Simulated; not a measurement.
# TiSi2: an energy map of one atom

The task, for TiSi2: map the energy of atom 1 (Ti) over a plane.

Computed with an electronic-structure code (DFT PBEsol, scalar-relativistic, plane waves, PAW, unless a step's input says otherwise).

2 further runs of the same task are left out: 2 set aside as unsound or not needed. Runs told in other sessions of the task aren't counted.

**1. The starting structure**

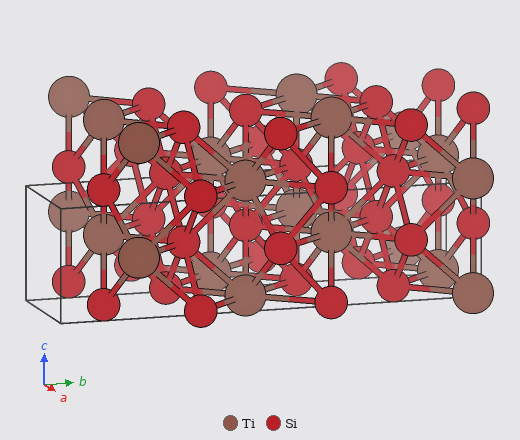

Start, viewed slightly off an axis; titanium brown, silicon red. 2×1×2 cells are drawn. The cell drawn here is the conventional one.

Coordinates:

```cif
data_structure
_symmetry_space_group_name_H-M 'Cmcm'
_symmetry_Int_Tables_number 63
_cell_length_a 3.5170
_cell_length_b 13.3482
_cell_length_c 3.5556
_cell_angle_alpha 90.000
_cell_angle_beta 90.000
_cell_angle_gamma 90.000
_cell_volume 166.92
loop_
_atom_site_label
_atom_site_type_symbol
_atom_site_symmetry_multiplicity
_atom_site_Wyckoff_symbol
_atom_site_fract_x
_atom_site_fract_y
_atom_site_fract_z
_atom_site_occupancy
Ti1 Ti 4 c 0.50000 0.60248 0.75000 1
Si1 Si 4 c 0.50000 0.94001 0.75000 1
Si2 Si 4 c 0.00000 0.75028 0.75000 1
```

It goes back to an entry of the Materials Project, which need not be the stable form.

This cell was relaxed beforehand with the same method: volume 13.91 Å³/atom, gap on the mesh none (metal).

**2. The reference cell**

Reference values: F = -7437.8088 eV; pressure -0.01 GPa; largest force 0.013 eV/Å; gap on the mesh none (metal). It was computed beforehand with the settings of the runs below.

**3. Setting up an energy map of one atom**

Atom 1 (Ti) is moved by p along (1.000, 0.000, 0.000) and q along (0.000, 1.000, 0.000) (Å), all else fixed; its images in the other cells move with it. Points alike by symmetry are run once.

**4. p = -0.600, q = -0.600**

Contents of input.yaml:

```yaml
crystal:
  lattice:
    - [1.7585247991, -6.674123944, 0.0]
    - [1.7585247991, 6.674123944, 0.0]
    - [0.0, 0.0, 3.5556151821]
  atoms:
    - { symbol: Ti, position: [0.7718694403, -0.1130645149, 0.75] }
    - { symbol: Ti, position: [0.102482742, 0.897517258, 0.25] }
    - { symbol: Si, position: [0.5599863191, 0.4400136809, 0.75] }
    - { symbol: Si, position: [0.4400136809, 0.5599863191, 0.25] }
    - { symbol: Si, position: [0.2497198029, 0.7502801971, 0.75] }
    - { symbol: Si, position: [0.7502801971, 0.2497198029, 0.25] }
basis:
  ecutwfc: 420
kpoints:
  mp_grid: { grid: [14, 14, 14] }
hamiltonian:
  xc: pbesol
scf:
  occupations: { method: gaussian, width: 0.15 }
output:
  forces: true
  stress: true
  eigenvalues: true
```

Launch:

```console
$ dft run input.yaml --threads 2 --pin off --max-ram 5120MiB --backend cpu --events-out ev --progress --plain --runs-dir out
```

Output, shortened:

```text
Warning: RAYON_NUM_THREADS=2 ignored (pool sized by the plan → 2); use --threads N
[...]
Pseudopotentials: kind: paw
Pseudopotential: Ti, paw, valence charge 12, recommended cutoff 420 eV (normal), Ti.paw
Pseudopotential: Si, paw, valence charge 4, recommended cutoff 420 eV (normal), Si.paw
Functional definition: PBEsol
[...]
Crystal: 6 atoms, lattice volume = 83.462 Å³
Basis set: ecut = 420 eV, 1633 PW (Γ), exchange–correlation on 96×96×48 points (8 copies of the dense FFT grid, shifted against one another)
Bands: 26, of which v1, the nominal top of the filled ones, is band 20 counted from 1 (19 counted from 0)
Symmetry: 2 space group operations
Space group: Pm (ITA 6), of the structure as read, at distance tolerance 4.4e-5 Å
k-points: 800 of 2744 (time reversal used)
[...]
SCF iter   1: F=—  HF=-7431.978819 eV  |F-HF|=—  |Δ(HF+E_count)|=         —  Δρ=9.94e-3  dr2=2.42e-1  ethr=1.77e-3  ⟨swp⟩=5.7  Hψ=102862  notcnv=0
[...]
SCF iter   7: F=-7431.948391 eV  HF=-7431.948391 eV  |F-HF|=8.75e-9  |Δ(HF+E_count)|=   6.84e-8  Δρ=3.78e-6  dr2=1.44e-8  ethr=2.50e-10  ⟨swp⟩=7.0  Hψ=89931  notcnv=0
[...]
SCF converged after 7 iterations
Free energy (F): -7431.948391 eV
[...]
E sigma→0 (E₀):  -7431.928303 eV
Entropy (-TS):   -0.040176 eV (-6.696 meV/atom)
Fermi energy:    12.967678 eV
[...]
--- Forces (eV/Å), atoms counted from 1 ---
  atom   1  Ti    12.72394544    10.16813466     0.00000000
  atom   2  Ti    -0.46724176    -2.14399846     0.00000000
  atom   3  Si    -6.20101404    -7.52269319     0.00000000
  atom   4  Si    -5.90761396     0.73148654     0.00000000
  atom   5  Si     0.02426371    -0.84257710     0.00000000
  atom   6  Si    -0.17235888    -0.39035368     0.00000000
[...]
--- Stress (GPa, compression-positive) ---
       26.521094      19.354540       0.000000
       19.354538      20.216470       0.000000
        0.000000       0.000000      25.210971
  P = ⅓ Tr σ = 23.9828 GPa (239.828 kbar)
--- Band table (eV; the first three rows and the last of 800) ---
  k-point 0: bands = ["-43.4430", "-42.8422", "-19.9277", "-19.8977", "-19.8738", "-19.5963", "-19.4244", "-19.2310", "0.0237", "2.4125", "4.5345", "9.0560", "9.6504", "9.9606", "10.1175", "10.2571", "10.6439", "11.2940", "12.7558", "12.9156", "13.0366", "13.4176", "13.9806", "14.3428", [...]
[...]
```

Wall time 38 s (2 threads of Intel Xeon 6975P-C (Granite Rapids), shared host); peak memory 1.6 GiB.

**5. Point p = -0.600, q = 0.000**

input.yaml: that of step 4 with these lines changed.

```diff
@@ -6,3 +6,3 @@
   atoms:
-    - { symbol: Ti, position: [0.7718694403, -0.1130645149, 0.75] }
+    - { symbol: Ti, position: [0.7269197207, -0.0681147953, 0.75] }
     - { symbol: Ti, position: [0.102482742, 0.897517258, 0.25] }
```

Launch:

```console
$ dft run input.yaml --threads 2 --pin off --max-ram 5120MiB --backend cpu --events-out ev --progress --plain --runs-dir out
```

Output, shortened:

```text
Warning: RAYON_NUM_THREADS=2 ignored (pool sized by the plan → 2); use --threads N
[...]
Pseudopotentials: kind: paw
Pseudopotential: Ti, paw, valence charge 12, recommended cutoff 420 eV (normal), Ti.paw
Pseudopotential: Si, paw, valence charge 4, recommended cutoff 420 eV (normal), Si.paw
Functional definition: PBEsol
[...]
Crystal: 6 atoms, lattice volume = 83.462 Å³
Basis set: ecut = 420 eV, 1633 PW (Γ), exchange–correlation on 96×96×48 points (8 copies of the dense FFT grid, shifted against one another)
Bands: 26, of which v1, the nominal top of the filled ones, is band 20 counted from 1 (19 counted from 0)
Symmetry: 2 space group operations
Space group: Pm (ITA 6), of the structure as read, at distance tolerance 4.4e-5 Å
k-points: 800 of 2744 (time reversal used)
[...]
SCF iter   1: F=—  HF=-7435.350810 eV  |F-HF|=—  |Δ(HF+E_count)|=         —  Δρ=6.13e-3  dr2=4.01e-2  ethr=1.77e-3  ⟨swp⟩=5.8  Hψ=102272  notcnv=0
[...]
SCF iter   7: F=-7435.341314 eV  HF=-7435.341314 eV  |F-HF|=5.08e-9  |Δ(HF+E_count)|=   3.21e-8  Δρ=2.19e-6  dr2=6.99e-9  ethr=2.50e-10  ⟨swp⟩=8.2  Hψ=88330  notcnv=0
[...]
SCF converged after 7 iterations
Free energy (F): -7435.341314 eV
[...]
E sigma→0 (E₀):  -7435.332173 eV
Entropy (-TS):   -0.018282 eV (-3.047 meV/atom)
Fermi energy:    12.889210 eV
[...]
--- Forces (eV/Å), atoms counted from 1 ---
  atom   1  Ti     8.33292733     0.87601116     0.00000000
  atom   2  Ti    -0.46806536    -0.29651488     0.00000000
  atom   3  Si    -1.07765058    -0.62338963     0.00000000
  atom   4  Si    -4.86953533    -1.60920046     0.00000000
  atom   5  Si    -1.30302991     1.54635627     0.00000000
  atom   6  Si    -0.61465396     0.10674959     0.00000000
[...]
--- Stress (GPa, compression-positive) ---
       11.341469       1.519195       0.000000
        1.519196      11.179548       0.000000
        0.000000       0.000000      13.487393
  P = ⅓ Tr σ = 12.0028 GPa (120.028 kbar)
--- Band table (eV; the first three rows and the last of 800) ---
[... band rows left out ...]
[...]
```

Wall time 39 s (2 threads of Intel Xeon 6975P-C (Granite Rapids), shared host); peak memory 1.5 GiB.

**6. Point p = -0.600, q = 0.600**

input.yaml: that of step 5 with these lines changed.

```diff
@@ -6,3 +6,3 @@
   atoms:
-    - { symbol: Ti, position: [0.7269197207, -0.0681147953, 0.75] }
+    - { symbol: Ti, position: [0.6819700011, -0.0231650757, 0.75] }
     - { symbol: Ti, position: [0.102482742, 0.897517258, 0.25] }
```

Launch:

```console
$ dft run input.yaml --threads 2 --pin off --max-ram 5120MiB --backend cpu --events-out ev --progress --plain --runs-dir out
```

Output, shortened:

```text
[...]
SCF converged after 7 iterations
Free energy (F): -7431.086902 eV
[...]
E sigma→0 (E₀):  -7431.073445 eV
Entropy (-TS):   -0.026913 eV (-4.486 meV/atom)
Fermi energy:    12.786648 eV
[...]
--- Forces (eV/Å), atoms counted from 1 ---
  atom   1  Ti    12.72736536   -17.20372767     0.00000000
  atom   2  Ti    -0.48491738     1.50213439     0.00000000
  atom   3  Si    -0.07953872     0.21611917     0.00000000
  atom   4  Si    -1.82597609    -0.45572957     0.00000000
  atom   5  Si   -10.76327998    12.92086724     0.00000000
  atom   6  Si     0.42636106     3.02036848     0.00000000
[...]
--- Stress (GPa, compression-positive) ---
       26.766162     -26.183720       0.000000
      -26.183717      45.001815       0.000000
        0.000000       0.000000      12.788048
  P = ⅓ Tr σ = 28.1853 GPa (281.853 kbar)
--- Band table (eV; the first three rows and the last of 800) ---
  k-point 0: bands = ["-43.6083", "-42.8827", "-20.0705", "-20.0281", "-19.9996", "-19.8247", "-19.3526", "-19.2845", "0.0092", "2.4682", "4.5042", "8.7905", "9.2720", "9.6075", "10.1221", "10.6912", "11.1048", "11.8067", "12.3461", "12.6941", "13.2712", "13.5287", "13.7056", "13.8303", [...]
[...]
```

Run time: 40 s. Hardware: 2 threads of Intel Xeon 6975P-C (Granite Rapids), shared host; peak memory 1.6 GiB.

**7. At p = 0.000, q = -0.600**

input.yaml: that of step 6 with these lines changed.

```diff
@@ -6,3 +6,3 @@
   atoms:
-    - { symbol: Ti, position: [0.6819700011, -0.0231650757, 0.75] }
+    - { symbol: Ti, position: [0.9424669776, 0.0575330224, 0.75] }
     - { symbol: Ti, position: [0.102482742, 0.897517258, 0.25] }
```

Launch:

```console
$ dft run input.yaml --threads 2 --pin off --max-ram 5120MiB --backend cpu --events-out ev --progress --plain --runs-dir out
```

Output, shortened:

```text
[...]
SCF converged after 7 iterations
Free energy (F): -7435.804019 eV
[...]
E sigma→0 (E₀):  -7435.789954 eV
Entropy (-TS):   -0.028130 eV (-4.688 meV/atom)
Fermi energy:    13.243363 eV
[...]
--- Forces (eV/Å), atoms counted from 1 ---
  atom   1  Ti     0.00000000     6.21549712     0.00000000
  atom   2  Ti     0.00000000    -2.24138647     0.00000000
  atom   3  Si     0.00000000    -2.52917260     0.00000000
  atom   4  Si     0.00000000     0.05224510     0.00000000
  atom   5  Si     0.00000000    -0.77174448     0.00000000
  atom   6  Si     0.00000000    -0.72546468     0.00000000
[...]
--- Stress (GPa, compression-positive) ---
       14.020560       0.000000       0.000000
        0.000000       5.135701       0.000000
        0.000000       0.000000       4.795965
  P = ⅓ Tr σ = 7.9841 GPa (79.841 kbar)
--- Band table (eV; the first three rows and the last of 456) ---
  k-point 0: bands = ["-43.2765", "-43.1872", "-19.8712", "-19.7730", "-19.7325", "-19.6405", "-19.5538", "-19.5459", "-0.0147", "2.2275", "4.5495", "9.4794", "10.1853", "10.3754", "10.4142", "10.5153", "10.7270", "10.7871", "11.9773", "13.0291", "13.4964", "13.9542", "14.1439", [...]
[...]
```

Run time: 22 s. Hardware: 2 threads of Intel Xeon 6975P-C (Granite Rapids), shared host; peak memory 1 GiB.

**8. Point p = 0.000, q = 0.600**

input.yaml: that of step 7 with these lines changed.

```diff
@@ -6,3 +6,3 @@
   atoms:
-    - { symbol: Ti, position: [0.9424669776, 0.0575330224, 0.75] }
+    - { symbol: Ti, position: [0.8525675384, 0.1474324616, 0.75] }
     - { symbol: Ti, position: [0.102482742, 0.897517258, 0.25] }
```

Launch:

```console
$ dft run input.yaml --threads 2 --pin off --max-ram 5120MiB --backend cpu --events-out ev --progress --plain --runs-dir out
```

Output, shortened:

```text
[...]
SCF converged after 7 iterations
Free energy (F): -7434.728366 eV
[...]
E sigma→0 (E₀):  -7434.713951 eV
Entropy (-TS):   -0.028831 eV (-4.805 meV/atom)
Fermi energy:    12.918244 eV
[...]
--- Forces (eV/Å), atoms counted from 1 ---
  atom   1  Ti     0.00000000   -11.32868379     0.00000000
  atom   2  Ti     0.00000000     2.08278465     0.00000000
  atom   3  Si     0.00000000     0.06089378     0.00000000
  atom   4  Si     0.00000000     0.68092643     0.00000000
  atom   5  Si     0.00000000     4.23664287     0.00000000
  atom   6  Si     0.00000000     4.26745545     0.00000000
[...]
--- Stress (GPa, compression-positive) ---
       12.065920       0.000000       0.000000
        0.000000      24.512329       0.000000
        0.000000       0.000000      11.751934
  P = ⅓ Tr σ = 16.1101 GPa (161.101 kbar)
--- Band table (eV; the first three rows and the last of 456) ---
  k-point 0: bands = ["-43.5049", "-43.0659", "-19.9469", "-19.9237", "-19.9169", "-19.6301", "-19.5836", "-19.5761", "-0.0008", "2.4755", "4.4500", "8.8907", "9.3953", "9.5705", "10.1909", "10.6586", "10.8502", "11.4008", "12.4513", "13.1850", "13.6301", "13.6594", "13.8562", "14.3878", [...]
[...]
```

It took 22 s on 2 threads of Intel Xeon 6975P-C (Granite Rapids), shared host; peak memory 1 GiB.

**9. Point p = -0.600, q = -0.300**

input.yaml: that of step 8 with these lines changed.

```diff
@@ -6,3 +6,3 @@
   atoms:
-    - { symbol: Ti, position: [0.8525675384, 0.1474324616, 0.75] }
+    - { symbol: Ti, position: [0.7493945805, -0.0905896551, 0.75] }
     - { symbol: Ti, position: [0.102482742, 0.897517258, 0.25] }
@@ -24 +24,5 @@
   eigenvalues: true
+  write_density: true
+  write_potential: true
+  elf: true
+  volumetric_format: npy
```

Launch:

```console
$ dft run input.yaml --threads 2 --pin off --max-ram 5120MiB --backend cpu --events-out ev --progress --plain --runs-dir out
```

Output, shortened:

```text
[...]
SCF converged after 7 iterations
Free energy (F): -7434.315837 eV
[...]
E sigma→0 (E₀):  -7434.301784 eV
Entropy (-TS):   -0.028106 eV (-4.684 meV/atom)
Fermi energy:    12.933051 eV
[...]
--- Forces (eV/Å), atoms counted from 1 ---
  atom   1  Ti     9.86753548     5.71796475     0.00000000
  atom   2  Ti    -0.53721771    -1.48655683     0.00000000
  atom   3  Si    -2.63229156    -2.76283368     0.00000000
  atom   4  Si    -5.93477567    -0.87883176     0.00000000
  atom   5  Si    -0.30247538    -0.22108968     0.00000000
  atom   6  Si    -0.46079316    -0.36862761     0.00000000
[...]
--- Stress (GPa, compression-positive) ---
       16.214303       9.528854       0.000000
        9.528855       9.431228       0.000000
        0.000000       0.000000      19.749722
  P = ⅓ Tr σ = 15.1318 GPa (151.318 kbar)
--- Band table (eV; the first three rows and the last of 800) ---
  k-point 0: bands = ["-43.3882", "-43.0022", "-19.8431", "-19.8426", "-19.7959", "-19.6172", "-19.5732", "-19.3912", "-0.0124", "2.3780", "4.5267", "9.2684", "9.8364", "10.0239", "10.1201", "10.2764", "10.8621", "11.0393", "12.5441", "12.8431", "13.2991", "13.5931", "13.9883", "14.2125", [...]
[...]
```

It took 51 s on 2 threads of Intel Xeon 6975P-C (Granite Rapids), shared host; peak memory 1.5 GiB.

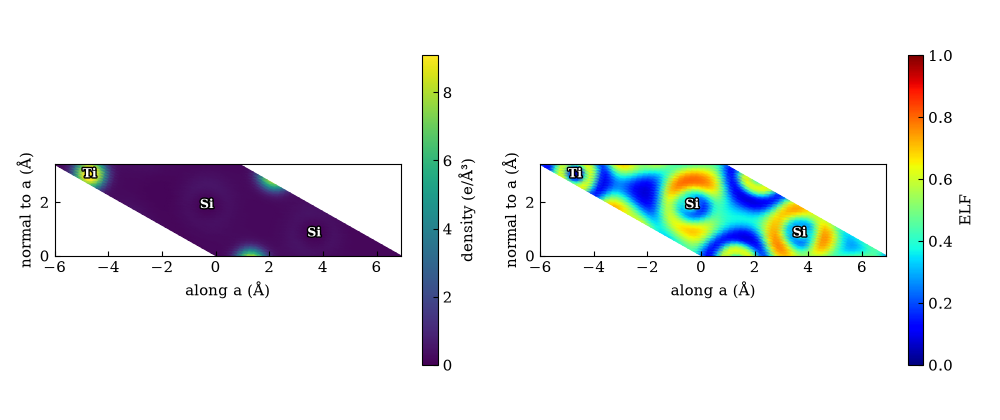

Density (left) and ELF (right) in a lattice plane of the grid's cell (edges 6.90 and 6.90 Å, at 0.250 of the third edge), which holds Ti and Si. Only atoms in the plane are labelled; the density scale stops at 9.09 e/Å³. Both are smooth fields of the valence electrons: close to the nuclei they are not physical.

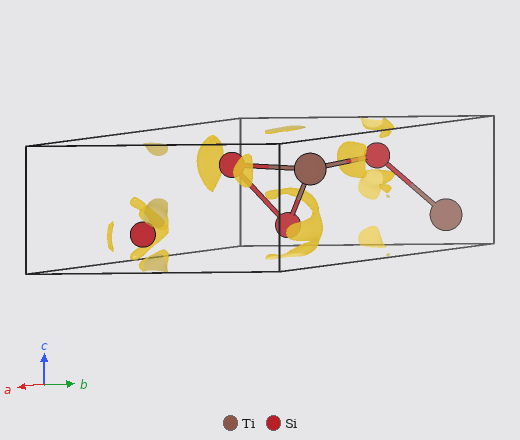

Surface of ELF = 0.76, drawn in one cell.

Maxima of ELF outside the ion cores: 0.83 beside Si, off the lines to its neighbours, 0.9 Å from Si; 0.82 on the Si–Ti line, 0.9 Å from Si; 0.81 on the Si–Si line, 1.1 Å from Si.

(Continued in part 2 of 2.)
